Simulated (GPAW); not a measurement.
**Core-hole calculation of the S K edge in HfS2 (P-3m1)**

What does one-electron theory with a core hole give for the S K edge of HfS2 (P-3m1)?

Main program and level: GPAW 26.7.0; X-ray absorption from dipole matrix elements to empty bands, plane-wave PAW PBE, without spin-orbit coupling.

## Step 1: The starting structure

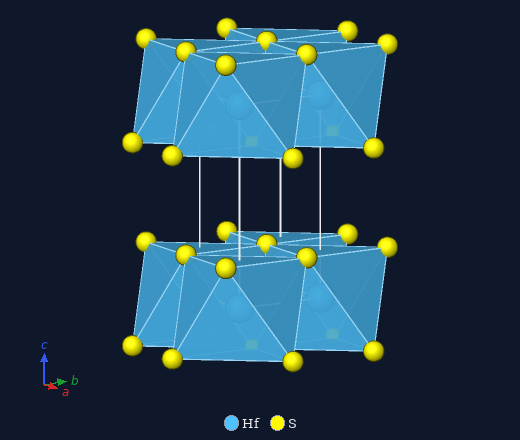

The starting structure, seen slightly off an axis (hafnium blue, sulfur yellow). Some periodic images of atoms are drawn too.

## Step 2: The field without a hole

A plain self-consistent run shows whether there is a gap, which decides the set-up of the core-hole run.

scf.py reads:

```python
import numpy as np
from ase import Atoms
from ase.parallel import parprint, paropen
from gpaw import GPAW, PW, FermiDirac, Mixer, MixerDif, setup_paths
from gpaw.test import gen
setup_paths.insert(0, '.')
gen('S', name='nch1s', xcname='PBE', corehole=(1, 0, 0), write_xml=True)
from gpaw.mpi import world
world.barrier()

atoms = Atoms('HfS2',
    cell=[[3.63966418, 0, 0],
     [-1.81983209, 3.15204164, 0],
     [0, 0, 6.05556247]],
    scaled_positions=[[0, 0, 0],
     [0.33333333, 0.66666667, 0.23604795],
     [0.66666667, 0.33333333, 0.76395205]],
    pbc=True)
atoms.calc = calc = GPAW(legacy_gpaw=True, mode=PW(430), xc='PBE', setups={1: 'nch1s'},
    kpts={'size': (8, 8, 4), 'gamma': True}, occupations=FermiDirac(0.05),
    charge=0, mixer=Mixer(0.1, 5, 50), maxiter=150,
    convergence={'density': 0.0001}, txt='scf.txt')
energy = atoms.get_potential_energy() + calc.get_reference_energy()
ef = calc.get_fermi_level()
out = dict(energy=energy, fermi=ef, forces=atoms.get_forces().tolist())
parprint(f'all-electron energy {energy:.4f} eV, Fermi level {ef:.4f} eV')
ev = np.array([[calc.get_eigenvalues(k, s) for k in range(len(calc.get_ibz_k_points()))] for s in range(calc.get_number_of_spins())])
out['homo'], out['lumo'], out['counts'] = ev[ev < ef].max(), ev[ev > ef].min(), sorted(set((ev < ef).sum((0, 2)).tolist()))
out['filled'] = (ev[:, 0] < ef).sum(1).tolist()
import json
with paropen('out.json', 'w') as f:
    json.dump(out, f)
```

Command:

```console
$ OMP_NUM_THREADS=1 mpirun -n 4 gpaw python scf.py
```

Numbers of over 12 decimals in the logs are rounded to 6 here.

The program printed:

```text
Input parameters:
  convergence: {density: 0.0001}
  kpts: {gamma: True,
         size: (8, 8, 4)}
  maxiter: 150
  mixer: {backend: pulay,
          beta: 0.1,
          method: separate,
          nmaxold: 5,
          weight: 50}
  mode: {ecut: 430.0,
         name: pw}
  occupations: {fixmagmom: False,
                name: fermi-dirac,
                width: 0.05}
  setups: {1: nch1s}
  xc: PBE

Initialize ...

[... PAW data sets ...]

Reference energy: -431601.355372  # eV

Spin-paired calculation

[... convergence settings ...]
Symmetries present (total): 6
  [... symmetry matrices ...]

256 k-points: 8 x 8 x 4 Monkhorst-Pack grid + [1/16,1/16,1/8]
35 k-points in the irreducible part of the Brillouin zone
       k-points in crystal coordinates                weights
   0:     0.00000000    0.00000000    0.00000000          1/256
   1:     0.00000000    0.00000000    0.25000000          2/256
   2:     0.00000000    0.00000000    0.50000000          1/256
   3:     0.12500000    0.00000000   -0.25000000          6/256
   4:     0.12500000    0.00000000    0.00000000          6/256
   5:     0.12500000    0.00000000    0.25000000          6/256
   6:     0.12500000    0.00000000    0.50000000          6/256
   7:     0.25000000   -0.12500000    0.00000000          6/256
   8:     0.25000000   -0.12500000    0.25000000         12/256
   9:     0.25000000   -0.12500000    0.50000000          6/256
          ...
  34:     0.50000000    0.50000000    0.50000000          3/256

Wave functions: Plane wave expansion
  Cutoff energy: 430.000 eV
  Number of coefficients (min, max): 1395, 1422
  Pulay-stress correction: 0.000000 eV/Ang^3 (de/decut=0.000000)
  Using FFTW library
  Wavefunction extrapolation:
    Improved wavefunction reuse through dual PAW basis

Occupation numbers: Fermi-Dirac:
  width: 0.0500  # eV

Eigensolver
   Davidson(niter=2)

Densities:
  Coarse grid: 18*18*30 grid
  Fine grid: 36*36*60 grid
  Total Charge: 0.000000

Density mixing:
  Method: separate
  Backend: pulay
  Linear mixing parameter: 0.1
  old densities: 5
  Width of damping distribution: 1.1
  Damping of long wavelength oscillations: 50

[... Hamiltonian set-up ...]
Number of atoms: 3
Number of atomic orbitals: 21
Number of bands in calculation: 19
Number of valence electrons: 24
Bands to converge: occupied

... initialized

Initializing position-dependent things.

Density initialized from atomic densities
Creating initial wave functions:
  19 bands from LCAO basis set

            S

        S

       Hf

Atomic positions and initial magnetic moments

Positions:
   0 Hf     0.000000    0.000000    0.000000    ( 0.0000,  0.0000,  0.0000)
   1 S     -0.000000    2.101361    1.429403    ( 0.0000,  0.0000,  0.0000)
   2 S      1.819832    1.050681    4.626159    ( 0.0000,  0.0000,  0.0000)

Unit cell:
           periodic     x           y           z      points  spacing
  1. axis:    yes    3.639664    0.000000    0.000000    18     0.1751
  2. axis:    yes   -1.819832    3.152042    0.000000    18     0.1751
  3. axis:    yes    0.000000    0.000000    6.055562    30     0.2019

  Lengths:   3.639664   3.639664   6.055562
  Angles:   90.000000  90.000000 120.000000

Effective grid spacing dv^(1/3) = 0.1926

iter:   1   -21.191675
iter:   2   -20.862903   -1.17  -1.05
iter:   3   -20.433055   -1.47  -1.13
iter:   4   -20.397639   -2.08  -1.38
iter:   5   -20.474548   -1.55  -1.53
iter:   6   -20.415450   -2.56  -1.74
iter:   7   -20.408011   -2.83  -2.18
iter:   8   -20.407008c  -3.51  -2.63
iter:   9   -20.407447c  -3.73  -2.86
iter:  10   -20.406852c  -4.18  -2.77
iter:  11   -20.406856c  -5.27  -3.63
iter:  12   -20.406867c  -5.79  -3.68
iter:  13   -20.406860c  -6.53  -3.65
iter:  14   -20.406858c  -5.93  -3.85
iter:  15   -20.406858c  -6.67  -4.03c
iter:  16   -20.406858c  -6.81  -4.23c
iter:  17   -20.406858c  -7.57c -4.48c

Converged after 17 iterations.

Dipole moment: (-0.000000, 0.000000, -0.000000) |e|*Ang

Energy contributions relative to reference atoms: (reference = -431601.355372)

Kinetic:        +22.171729
Potential:      -24.460043
External:        +0.000000
XC:             -17.801671
Entropy (-ST):   -0.000000
Local:           -0.316873
SIC:             +0.000000
--------------------------
Free energy:    -20.406858
Extrapolated:   -20.406858

Showing only first 2 kpts
 Kpt  Band  Eigenvalues  Occupancy
  0    10      4.77605    2.00000
  0    11      4.77605    2.00000
  0    12      6.83765    0.00000
  0    13      6.83768    0.00000

  1    10      4.73151    2.00000
  1    11      4.73151    2.00000
  1    12      6.82290    0.00000
  1    13      6.82293    0.00000

Fermi level: 5.42272

Gap: 1.192 eV
Transition (v -> c):
  (s=0, k=4, n=11, [0.12, 0.00, 0.00]) -> (s=0, k=34, n=12, [0.50, 0.50, 0.50])
Direct/indirect transitions are different
Direct gap: 1.953 eV
Transition at: (s=0, k=10, n=11, [0.25, 0.00, -0.25])

Forces in eV/Ang:
  0 Hf   -0.00000    0.00000   -0.00000
  1 S    -0.00000    0.00000    0.24422
  2 S     0.00000    0.00000   -0.24422
Scalar-relativistic atomic PBE calculation for S (Sulfur, Z=16)
Core hole in 1s state (1s occupation: 2.0)
450 radial gridpoints.
|------------------------------------------------|
|------------------------------------------------|
[... the atom generator's iteration count ...]

Energy contributions:
-------------------------
Kinetic:     +400.475044
XC:           -25.464799
Potential:   -774.020431
-------------------------
Total:       -399.010186

state      eigenvalue         ekin         rmax
-----------------------------------------------
1s^2.0 :   -88.400017   122.217219        0.063
2s^2.0 :    -7.779192    18.562705        0.388
2p^6.0 :    -5.751522    17.633089        0.326
3s^2.0 :    -0.634076     2.729428        1.412
3p^4.0 :    -0.257545     1.914451        1.605
-----------------------------------------------
(units: Bohr and Hartree)

Generating PAW setup
Kinetic energy of the core from tauc = 388.453022
Cutoffs:
rc(s)=1.840
rc(p)=1.850
rc(d)=1.700
rc(vbar)=1.720
rc(comp)=1.430
rc(nct)=1.850

Kinetic energy of the core states: 387.358382
Charge: 0.0
Core electrons: 10.0
Valence electrons: 6.0
Pseudo-core charge: 0.058697
Shape function alpha=4.890
Pseudo-electron charge 6.443685
state    eigenvalue         norm
--------------------------------
3s(2) :    -0.634076     1.192540
*s    :     0.365924
3p(4) :    -0.257545     0.999977
*p    :     0.742455
*d    :     0.000000
--------------------------------

Diagonalizing with gridspacing h=0.050

state   all-electron     PAW
-------------------------------
3s:      -0.634076    -0.634693
3p:      -0.257545    -0.257957
*d:                    0.042231
*f:                    0.074234
-------------------------------
all-electron energy -431621.7622 eV, Fermi level 5.4227 eV
```

Wall time 17 s (4 MPI ranks of Intel Xeon Platinum 8259CL at 2.50GHz (Skylake/Cascade Lake), shared host); peak memory 0.18 GiB; 66 s of CPU time.

The mesh shows a gap of 1.19 eV, so the hole is first treated in a charged cell, without the excited electron.

## Step 3: Spectrum without a core hole, S atom 2

This cheap baseline ignores the attraction of the hole: it shows the absorber's empty states as they are in the ground state. The data set with a hole of occupation 0 only carries the core orbital.

The absorber has 3 Hf at 2.54 Å (pyramidal, site symmetry 3m).

xas.py reads:

```python
import numpy as np
from ase import Atoms
from ase.parallel import parprint, paropen
from gpaw import GPAW, PW, FermiDirac, Mixer, MixerDif, setup_paths
from gpaw.test import gen
setup_paths.insert(0, '.')
gen('S', name='nch1s', xcname='PBE', corehole=(1, 0, 0), write_xml=True)
from gpaw.mpi import world
world.barrier()

atoms = Atoms('HfS2',
    cell=[[3.63966418, 0, 0],
     [-1.81983209, 3.15204164, 0],
     [0, 0, 6.05556247]],
    scaled_positions=[[0, 0, 0],
     [0.33333333, 0.66666667, 0.23604795],
     [0.66666667, 0.33333333, 0.76395205]],
    pbc=True)
atoms.calc = calc = GPAW(legacy_gpaw=True, mode=PW(430), xc='PBE', setups={1: 'nch1s'},
    kpts={'size': (8, 8, 4), 'gamma': True}, occupations=FermiDirac(0.02),
    charge=0, mixer=Mixer(0.1, 5, 50), maxiter=150,
    convergence={'density': 0.0001}, txt='scf.txt')
energy = atoms.get_potential_energy() + calc.get_reference_energy()
ef = calc.get_fermi_level()
out = dict(energy=energy, fermi=ef, forces=atoms.get_forces().tolist())
parprint(f'all-electron energy {energy:.4f} eV, Fermi level {ef:.4f} eV')
ev = np.array([[calc.get_eigenvalues(k, s) for k in range(len(calc.get_ibz_k_points()))] for s in range(calc.get_number_of_spins())])
out['homo'], out['lumo'], out['counts'] = ev[ev < ef].max(), ev[ev > ef].min(), sorted(set((ev < ef).sum((0, 2)).tolist()))
out['filled'] = (ev[:, 0] < ef).sum(1).tolist()

from ase.units import Ha
from gpaw.xas import dipole_matrix_elements
nb = int(calc.get_number_of_electrons() / 2) + 50
top, nb = nb, nb + 8 + nb // 12
nscf = calc.fixed_density(kpts={'size': (6, 6, 3), 'gamma': True}, nbands=nb,
    convergence={'bands': top, 'eigenstates': 1e-5}, maxiter=60, txt='nscf.txt')
cell = atoms.cell.array
ops = [cell.T @ U.T @ np.linalg.inv(cell.T) for U in nscf.wfs.kd.symmetry.op_scc]
filled = [12]  # bands filled in the ground state, by spin
E = np.arange(-25, 34, 0.1)
fwhm = np.interp(E, [4, 25], [0.9, 3.5])
Y, X, zero, highest = 0, 0, 1e9, 1e9
for spin in range(nscf.get_number_of_spins()):
    wfs = nscf.wfs
    A = dipole_matrix_elements(wfs.setups[1])
    eps = np.zeros((wfs.kd.nibzkpts, nb))
    d = np.zeros((3, A.shape[1], wfs.kd.nibzkpts, nb), complex)
    for kpt in wfs.kpt_u:
        if kpt.s == spin and 1 in kpt.P_ani:
            eps[kpt.k] = kpt.eps_n * Ha
            d[:, :, kpt.k] = (kpt.weight * wfs.nspins / 2) ** 0.5 * np.inner(A, kpt.P_ani[1])
    world.sum(eps)
    world.sum(d)
    T = np.einsum('amkn,bmkn->abkn', d, d.conj()).real
    T = sum(np.einsum('ai,ijkn,bj->abkn', R, T, R) for R in ops) / len(ops)
    empty = np.ones_like(eps, bool) & (np.arange(nb) >= filled[spin])
    zero, highest = min(zero, eps[empty].min()), min(highest, eps[:, top - 1].min())
    lines = [(eps, T, empty)] if spin == 0 else lines + [(eps, T, empty)]
for eps, T, empty in lines:
    f = np.einsum('aakn->akn', T).reshape(3, -1)
    x = eps.ravel() - zero
    w = np.interp(x, E, fwhm) / 2.35482
    g = np.exp(-0.5 * ((E[:, None] - x) / w) ** 2) / (w * (2 * np.pi) ** 0.5)
    Y = Y + (f * empty.ravel()) @ g.T
    X = X + (f * ~empty.ravel()) @ g.T
out.update(E=E.round(2).tolist(), xas=Y.tolist(), xes=X.tolist(), zero=zero, valid=highest - zero, nk=len(eps), nb=nb)
for i in range(0, len(E), 10):
    parprint(f'{E[i]:7.2f}', *(f'{v:10.3e}' for v in Y[:, i]))
import json
with paropen('out.json', 'w') as f:
    json.dump(out, f)
```

Command:

```console
$ OMP_NUM_THREADS=1 mpirun -n 4 gpaw python xas.py
```

The program printed:

```text
Input parameters:
  convergence: {density: 0.0001}
  kpts: {gamma: True,
         size: (8, 8, 4)}
  maxiter: 150
  mixer: {backend: pulay,
          beta: 0.1,
          method: separate,
          nmaxold: 5,
          weight: 50}
  mode: {ecut: 430.0,
         name: pw}
  occupations: {fixmagmom: False,
                name: fermi-dirac,
                width: 0.02}
  setups: {1: nch1s}
  xc: PBE

Initialize ...

[...]
*p    :     0.742455
*d    :     0.000000
--------------------------------

Diagonalizing with gridspacing h=0.050

state   all-electron     PAW
-------------------------------
3s:      -0.634076    -0.634693
3p:      -0.257545    -0.257957
*d:                    0.042231
*f:                    0.074234
-------------------------------
all-electron energy -431621.7622 eV, Fermi level 5.3266 eV
[...]
32.00  3.195e-06  3.195e-06  3.203e-06
  33.00  3.657e-06  3.657e-06  3.424e-06
[key lines of the parts left out:]
Converged after 17 iterations.
Dipole moment: (-0.000000, 0.000000, -0.000000) |e|*Ang
Free energy:    -20.406858
Fermi level: 5.32658
```

Run time: 28 s. Hardware: 4 MPI ranks; peak memory 0.22 GiB.

The S K spectrum, S atom 2, no core hole (energy from the lowest empty level; intensity scaled to a mean of 1 over the first 20 eV; polarised curves are means over the symmetry-equivalent atoms):

| E (eV) | isotropic | ε ⊥ c | ε ∥ c |
| --- | --- | --- | --- |
| -2.0 | 0.00 | 0.00 | 0.00 |
| -0.5 | 0.06 | 0.01 | 0.14 |
| 1.0 | 0.82 | 0.68 | 1.10 |
| 2.5 | 1.04 | 0.92 | 1.29 |
| 4.0 | 1.02 | 1.32 | 0.40 |
| 5.5 | 0.94 | 0.88 | 1.06 |
| 7.0 | 1.31 | 1.31 | 1.30 |
| 8.5 | 1.30 | 1.27 | 1.35 |
| 10.0 | 1.55 | 1.63 | 1.41 |
| 11.5 | 1.09 | 1.12 | 1.03 |
| 13.0 | 0.69 | 0.69 | 0.69 |
| 14.5 | 0.82 | 0.87 | 0.73 |
| 16.0 | 0.93 | 0.94 | 0.91 |
| 17.5 | 0.92 | 0.82 | 1.11 |
| 19.0 | 0.92 | 0.90 | 0.95 |
| 20.5 | 0.92 | 0.96 | 0.84 |
| 22.0 | 0.80 | 0.79 | 0.81 |
| 23.5 | 0.69 | 0.65 | 0.75 |
| 25.0 | 0.71 | 0.71 | 0.72 |
| 26.5 | 0.76 | 0.78 | 0.73 |
| 28.0 | 0.74 | 0.74 | 0.73 |
| 29.5 | 0.76 | 0.74 | 0.82 |
| 31.0 | 0.95 | 0.92 | 1.00 |

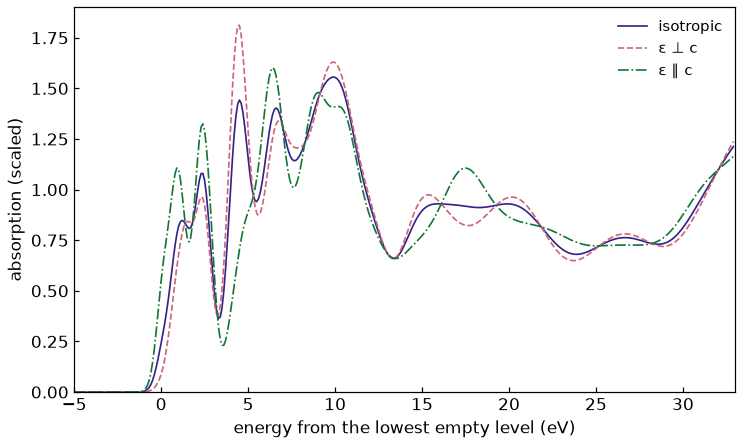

The S K edge, S atom 2, no core hole: main maxima at 4.5, 6.6 and 9.9 eV.

Main maxima below 24 eV (height): 1.2 eV (0.85), 2.4 eV (1.08), 4.5 eV (1.44), 6.6 eV (1.40), 9.9 eV (1.56) and 15.9 eV (0.93). A K edge sees empty p states; the first features are S p mixed into the empty d states of the Hf neighbours, and the broad ones above probably into the cations' higher empty bands.

The same matrix elements for filled bands give the S K emission of S atom 2 (ground-state approximation; energy from the lowest empty level, largest value 1):

```
E (eV)  emission
 -24.0      0.00
 -22.5      0.00
 -21.0      0.00
 -19.5      0.00
 -18.0      0.00
 -16.5      0.00
 -15.0      0.00
 -13.5      0.01
 -12.0      0.00
 -10.5      0.00
  -9.0      0.00
  -7.5      0.00
  -6.0      0.13
  -4.5      0.66
  -3.0      0.87
  -1.5      0.37
   0.0      0.00
   1.5      0.00
   3.0      0.00
```

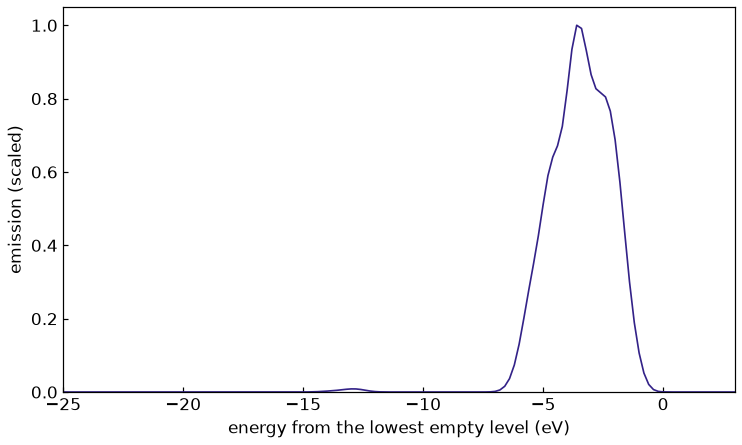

X-ray emission from the filled bands.

Emission maxima: -3.6 eV (1.00).

## Step 4: Supercell without a hole, the energy reference

The photon energy needs a difference of total energies, so the cell and mesh of the coming hole run are first run without a hole.

Changes to scf.py since step 2:

```diff
@@ -10,12 +10,21 @@
 
-atoms = Atoms('HfS2',
-    cell=[[3.63966418, 0, 0],
-     [-1.81983209, 3.15204164, 0],
-     [0, 0, 6.05556247]],
+atoms = Atoms('Hf4S8',
+    cell=[[-3.63966418, 0, -6.05556247],
+     [3.63966418, 0, -6.05556247],
+     [3.63966418, -6.30408328, 0]],
     scaled_positions=[[0, 0, 0],
-     [0.33333333, 0.66666667, 0.23604795],
-     [0.66666667, 0.33333333, 0.76395205]],
+     [0, 0, 0.5],
+     [0.5, 0.5, 0],
+     [0.5, 0.5, 0.5],
+     [0.71530936, 0.04864269, 0.66666667],
+     [0.71530936, 0.04864269, 0.16666667],
+     [0.21530936, 0.54864269, 0.66666667],
+     [0.21530936, 0.54864269, 0.16666667],
+     [0.28469064, 0.95135731, 0.83333333],
+     [0.28469064, 0.95135731, 0.33333333],
+     [0.78469064, 0.45135731, 0.83333333],
+     [0.78469064, 0.45135731, 0.33333333]],
     pbc=True)
-atoms.calc = calc = GPAW(legacy_gpaw=True, mode=PW(430), xc='PBE', setups={1: 'nch1s'},
-    kpts={'size': (8, 8, 4), 'gamma': True}, occupations=FermiDirac(0.05),
+atoms.calc = calc = GPAW(legacy_gpaw=True, mode=PW(430), xc='PBE', setups={4: 'nch1s'},
+    kpts={'size': (3, 3, 3), 'gamma': True}, occupations=FermiDirac(0.02),
     charge=0, mixer=Mixer(0.1, 5, 50), maxiter=150,
```

Command:

```console
$ OMP_NUM_THREADS=1 mpirun -n 4 gpaw python scf.py
```

The program printed:

```text
Input parameters:
  convergence: {density: 0.0001}
  kpts: {gamma: True,
         size: (3, 3, 3)}
  maxiter: 150
  mixer: {backend: pulay,
          beta: 0.1,
          method: separate,
          nmaxold: 5,
          weight: 50}
  mode: {ecut: 430.0,
         name: pw}
  occupations: {fixmagmom: False,
                name: fermi-dirac,
                width: 0.02}
  setups: {4: nch1s}
  xc: PBE

Initialize ...

[...]
3s(2) :    -0.634076     1.192540
*s    :     0.365924
3p(4) :    -0.257545     0.999977
*p    :     0.742455
*d    :     0.000000
--------------------------------

Diagonalizing with gridspacing h=0.050

state   all-electron     PAW
-------------------------------
3s:      -0.634076    -0.634693
3p:      -0.257545    -0.257957
*d:                    0.042231
*f:                    0.074234
-------------------------------
all-electron energy -1726487.0137 eV, Fermi level 5.3616 eV
[key lines of the parts left out:]
Converged after 16 iterations.
Dipole moment: (-0.000000, 0.000000, 0.000000) |e|*Ang
Free energy:    -81.593093
Fermi level: 5.36159
```

The job ended after 59 s (4 MPI ranks; peak memory 0.25 GiB).

Reference energy: -1726487.014 eV with the cores included.

(Continued in part 2 of 3.)

[Banner, clock and machine lines of the logs are left out without a mark of their own.]

[Logs are printed without paths, hosts, clocks, repeated set-up lines and the standing remarks that a program may print on its own settings, such as how far it seeks lower states.]

[Hosts, paths, dates, database ids (printed as entryN), source tags and the programs' standing remarks are cut or masked in the printed files.]

[Lists of maxima count a maximum above −3 eV only where it reaches 4 % of the highest in the window and stands out from its surroundings by 2 % of it (1.5 % where it reaches 55 %); shoulders and weaker maxima are passed over, and of the rest the first, up to two pre-edge ones and the few strongest are named.]
